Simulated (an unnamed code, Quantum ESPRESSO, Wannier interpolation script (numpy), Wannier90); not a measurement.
# RuN in the unnamed code and in Quantum ESPRESSO with Wannier90, part 2 of 2

Aim: run one cell of RuN through two programs and see how far the Hall conductivities agree.

unnamed code, and Quantum ESPRESSO with Wannier90; PBE, plane waves, spinors with spin–orbit coupling; Wannier interpolation.

So far. Step 4 (Berry-phase sums): On the meshes from coarse to fine the spin Hall component z:xy at 100 K reads -30, -42 and -32 (hbar/e) S/cm. The last step changes it by about 32 %, so the sum is not converged. Step 5 (SCF on spinors, Quantum ESPRESSO): The run, held to time reversal, converged; its Fermi energy lies at 16.30 eV on this program's zero.

### 8. Wannier90

Level of this step: PBE plane-wave DFT on spinors with spin-orbit coupling, PseudoDojo norm-conserving fully relativistic potentials; Wannier functions (Wannier90).

Wannier90 first disentangles the subspace, then fixes the gauge.

w.win reads:

```
num_wann = 20
num_bands = 32
exclude_bands = 1-8
dis_win_max = 36.89
dis_froz_max = 19.3
dis_num_iter = 200
dis_conv_tol = 1e-7
dis_mix_ratio = 0.8
num_iter = 200
conv_tol = 1e-6
conv_window = 4
num_print_cycles = 50
guiding_centres = true
spinors = true
spn_formatted = true
write_u_matrices = true
begin projections
f=0.000000,0.000000,0.000000:s;d
f=0.750000,0.750000,0.750000:s;p
end projections
begin unit_cell_cart
ang
 0.00000000 2.28213700 2.28213700
 2.28213700 0.00000000 2.28213700
 2.28213700 2.28213700 0.00000000
end unit_cell_cart
begin atoms_frac
Ru 0.00000000 0.00000000 0.00000000
N 0.75000000 0.75000000 0.75000000
end atoms_frac
mp_grid = 5 5 5
begin kpoints
 0.0000000000 0.0000000000 0.0000000000
 0.0000000000 0.0000000000 0.2000000000
 0.0000000000 0.0000000000 0.4000000000
 ... (the rest of the uniform mesh)
end kpoints
```

Command:

```bash
$ OMP_NUM_THREADS=1 mpirun -n 2 wannier90.x w > wannier90.out
```

The log of the run:

```text
[excerpt: banners, tables of k-points and intermediate centres left out]
                                    SYSTEM
                                    ------
                              Lattice Vectors (Ang)
                    a_1     0.000000   2.282137   2.282137
                    a_2     2.282137   0.000000   2.282137
                    a_3     2.282137   2.282137   0.000000
                   Unit Cell Volume:      23.77142  (Ang^3)
                        Reciprocal-Space Vectors (Ang^-1)
                    b_1    -1.376601   1.376601   1.376601
[...]
 All done: wannier90 exiting
```

This step gave:

```yaml
gauge_invariant_spread: 16.58 Å²
diagonal_spread: 0.04469 Å²
off_diagonal_spread: 3.843 Å²
total_spread: 20.47 Å²
```

Interpolated by postw90 (geninterp) along a path through the zone, the model misses the run's bands near the Fermi energy by 7 meV r.m.s. (33 meV at most).

### 9. Sums over the zone

The same sums are made on Wannier90's model.

A script takes Wannier90's subspace and gauge as they are, with no iterations of its own, and reads the exact spin matrices. Pairs of states closer than 0.02 eV are damped in the spin and orbital sums (the key broadening serves the optics alone). Meshes are rounded to multiples of the Wannier mesh, and the results are averaged over the point group, which imposes its zeros and equalities. 

berry.in reads:

```
seed = w
model = wannier90
reduce_mesh = true
fermi_energy = 16.29846
temperature = 100
threads = 2
electrons = 13
meshes = 35 35 35  80 80 80  120 120 120
outer_window = -0.6 36.89
frozen_window = -0.6 19.3
broadening = 0.2
plane = -0.5 -0.0 -0.5  1 0 0  0 0 1
plane_points = 61
node_window = 0.2
node_mesh = 14
```

Command:

```bash
$ python berry.py berry.in
```

The log of the run:

```text
Wannier interpolation of Berry-phase quantities

 bands 32, functions 20, k-points 125 (5 5 5), neighbours 8
 states in the outer window: 28 to 31; frozen: 12 to 18
 subspace: Omega_I = 16.5841 A^2 [...]; least singular value of the projections 2.47e-01; [...]; share on the trial orbitals 0.9887
 total spread 20.4719 A^2
   n      centre (A)                     spread (A^2)
   1    0.0000    0.0000    0.0000     2.2994
   2    0.0000    0.0000    0.0000     2.2994
   3    0.0000    0.0000    0.0000     0.8858
   4    0.0000    0.0000    0.0000     0.8858
   5    0.0000    0.0000    0.0000     0.9556
   6    0.0000    0.0000    0.0000     0.9556
[...]
sums are averaged over 48 operations of the point group (24 with time reversal)
 Fermi level of the model for 13 electrons at 100 K: 16.2845 eV (-14 meV from the typed one)
 model ready after 5 s

 anomalous Hall conductivity at the Fermi level (S/cm)
   mesh            T = 0: yz          zx          xy    |  T: yz          zx          xy       seconds   points summed
   35   35   35          0.0         0.0         0.0  |         0.0         0.0         0.0      18.7     42875
   80   80   80          0.0         0.0         0.0  |         0.0         0.0         0.0       9.3     18125
  120  120  120          0.0         0.0         0.0  |         0.0         0.0         0.0      22.4     51625
 mesh 35 35 35: spin Hall z:xy x:yz y:zx     -29.7     -29.7     -29.7; orbital    2015.0    2015.0    2015.0; Nernst   0.000   0.000   0.000
 mesh 80 80 80: spin Hall z:xy x:yz y:zx     -43.5     -43.5     -43.5; orbital    2016.7    2016.7    2016.7; Nernst   0.000   0.000   0.000
 mesh 120 120 120: spin Hall z:xy x:yz y:zx     -33.9     -33.9     -33.9; orbital    2015.8    2015.8    2015.8; Nernst   0.000   0.000   0.000
 largest part removed by the averaging on the shifted mesh 35 35 35 (noise of model and mesh): ahc 8, shc 55, ohc 6

 at the Fermi level, T = 100 K: states below 13.000, density of states 1.203 /eV a cell
[...]
plasma energies xx yy zz (eV):    5.727    5.727    5.727
[...]
spin Hall conductivity ((hbar/e) S/cm); rows current, columns field
   x         0.0        0.0        0.0
             0.0        0.0      -33.9
             0.0       33.9        0.0
   y         0.0        0.0       33.9
             0.0        0.0        0.0
           -33.9        0.0        0.0
   z         0.0      -33.9        0.0
            33.9        0.0        0.0
             0.0        0.0        0.0
 orbital (atom-centred) Hall conductivity ((hbar/e) S/cm); rows current, columns field
   x         0.0        0.0        0.0
             0.0        0.0     2015.8
             0.0    -2015.8        0.0
   y         0.0        0.0    -2015.8
             0.0        0.0        0.0
          2015.8        0.0        0.0
   z         0.0     2015.8        0.0
         -2015.8        0.0        0.0
             0.0        0.0        0.0
[...]
curvature map on 61 x 61 points: largest |Omega| x y z (A^2)        9.6        0.0        9.6

 touching points of neighbouring bands within 0.2 eV: 40 found (3 s; the search isn't exhaustive)
    k (fractional)              lower band  E-EF (eV)  Chern number
  -0.1280   0.2965  -0.1280       13      -0.052 line or unresolved
   0.2965  -0.1280  -0.1280       13      -0.052 line or unresolved
  -0.1279  -0.1279   0.2966       13      -0.052 line or unresolved
   0.1490   0.1490  -0.2841       13      -0.108 line or unresolved
  -0.2839   0.1493   0.1494       13      -0.109 line or unresolved
   0.1493  -0.2839   0.1494       13      -0.109 line or unresolved
   0.2757   0.4405   0.4405       13      -0.158 line or unresolved
   0.4405   0.2757   0.4405       13      -0.158 line or unresolved
   0.4404   0.4404   0.2758       13      -0.157 line or unresolved
  -0.1163   0.0000  -0.4201       13      -0.026 line or unresolved
   0.0000  -0.1163  -0.4201       13      -0.026 line or unresolved
  -0.1162  -0.4201   0.0000       13      -0.025 line or unresolved
  -0.4201  -0.1162   0.0000       13      -0.025 line or unresolved
  -0.4201   0.0000  -0.1162       13      -0.026 line or unresolved
   0.0000  -0.4201  -0.1162       13      -0.026 line or unresolved
   0.4394   0.0000   0.1626       13      -0.151 line or unresolved
   0.0000   0.4393   0.1624       13      -0.150 line or unresolved
   0.1576   0.4370   0.0000       13      -0.134 line or unresolved
   0.4370   0.1576   0.0000       13      -0.134 line or unresolved
   0.1573   0.0000   0.4369       13      -0.134 line or unresolved
   0.0000   0.1619   0.4391       13      -0.149 line or unresolved
  -0.3386   0.2878   0.3736       13       0.110 line or unresolved
   0.2878  -0.3386   0.3736       13       0.110 line or unresolved
   0.0548  -0.3442   0.0548       13       0.079 line or unresolved
  -0.3463   0.0516   0.0516       13       0.084 line or unresolved
   0.0803   0.0803  -0.3275       13       0.041 line or unresolved
   0.2453  -0.1741  -0.4195       13      -0.164 line or unresolved
  -0.1741   0.2453  -0.4195       13      -0.164 line or unresolved
   0.2454  -0.4194  -0.1741       13      -0.164 line or unresolved
  -0.4194   0.2454  -0.1741       13      -0.164 line or unresolved
  -0.1741  -0.4194   0.2454       13      -0.164 line or unresolved
  -0.4194  -0.1741   0.2454       13      -0.164 line or unresolved
   0.0861   0.3737  -0.2876       13       0.109 line or unresolved
   0.3737   0.0861  -0.2876       13       0.109 line or unresolved
   0.3738  -0.2876   0.0861       13       0.108 line or unresolved
  -0.2876   0.3738   0.0861       13       0.108 line or unresolved
  -0.2878   0.0858   0.3736       13       0.110 line or unresolved
   0.0858  -0.2878   0.3736       13       0.110 line or unresolved
  -0.2453   0.3352  -0.4195       13      -0.164 line or unresolved
   0.3352  -0.2453  -0.4195       13      -0.164 line or unresolved

 done after 61 s
```

Elapsed: 62 s, on 2 threads; peak memory 0.25 GiB.

The model follows the run's bands within 1.5 eV of the Fermi energy to 7 meV r.m.s. and 33 meV at worst, inside the 50 and 400 meV that were set as limits.

On the meshes from coarse to fine the spin Hall component z:xy at 100 K reads -30, -44 and -34 (hbar/e) S/cm. The last step changes it by about 28 %, so the sum is not converged.

### 10. The two chains compared

Potentials: PAW in the unnamed code, norm-conserving in Quantum ESPRESSO. Cutoffs 420 and 966 eV, self-consistent meshes 8×8×8 and 8×8×8, smearing 0.05 and 0.05 eV.

```tsv
quantity	unnamed code	Quantum ESPRESSO
spin Hall conductivity ((hbar/e) S/cm)	-32	-34
miss along the path near the Fermi energy, r.m.s. (eV)	0.008055	0.007
```

The runs together, line z:xy. Table of spin Hall conductivity, z:xy by shift of the Fermi energy, zero at the neutral filling; values in (hbar/e) S/cm:

```tsv
shift of the Fermi energy (eV)	unnamed code	Quantum ESPRESSO
-1.4	-859	-883
-1.2	-609	-588
-1.0	-80.3	-80.8
-0.8	-82.8	-78.1
-0.6	-29.6	-35.3
-0.4	302	321
-0.2	210	197
0.0	-32.1	-33.9
0.2	-185	-198
0.4	-182	-179
0.6	-91.8	-186
0.8	92.7	56.4
1.0	372	348
1.2	564	560
1.4	701	699
```

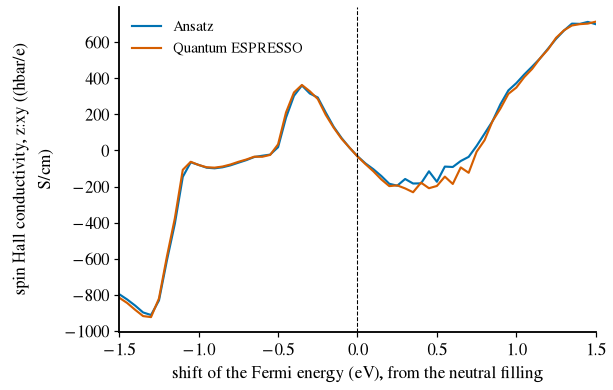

Spin Hall conductivity, z:xy, plotted against shift of the Fermi energy.

### 11. Summary of results

| Property | Result |
| --- | --- |
| spin Hall conductivity, the unnamed code | -32 (hbar/e) S/cm |
| spin Hall conductivity, Quantum ESPRESSO | -34 (hbar/e) S/cm |

What this shows: At the Fermi energy the spin Hall values are small in both programs, -32 and -34. In doubt for the unnamed code: the spin Hall value (not converged in the mesh; on the coarsest mesh the averaging over the point group removed a part that isn't small against it). In doubt for Quantum ESPRESSO: the spin Hall value (not converged in the mesh; on the coarsest mesh the averaging over the point group removed a part that isn't small against it). Over the scan the two curves (z:xy) lie furthest apart at a shift of 0.60 eV (-91.8 against -186), which is 10 % of the larger curve's peak. Both models are summed by one script on like meshes, so this tests the states and the Wannier functions, not the sum. The spin operators differ too: projected for the unnamed code, exact for Quantum ESPRESSO. postw90, at 0 K, on coarse meshes and at the typed Fermi energy, gives a spin Hall component z:xy of 156 on 25×25×25; sums at 0 K on such meshes scatter, so these are rough checks. The orbital Hall values in the logs, 1931 and 2016, use the same shells but different trial orbitals. Only the intrinsic part is computed; wherever there are carriers, scattering adds side-jump and skew parts of either sign. The cell comes from a database of computed structures and need not be a phase that has been made.

[Logs and program files are shortened in this print: banners, set-up blocks, solver, clock and traceback lines can be left out without a mark of their own.]

[Logs are printed without paths, hosts, clocks, repeated set-up lines and the standing remarks that a program may print on its own settings, such as how far it seeks lower states.]

[Hosts, paths, dates, database ids (printed as entryN), source tags and the programs' standing remarks are cut or masked in the printed files.]

[Where a cell is said to come from a database of computed structures, the database is the Materials Project.]

[Lattice constants of own cells that a recipe calls measured were typed without a cited source.]

[This study's Quantum ESPRESSO runs used version 7.5.]
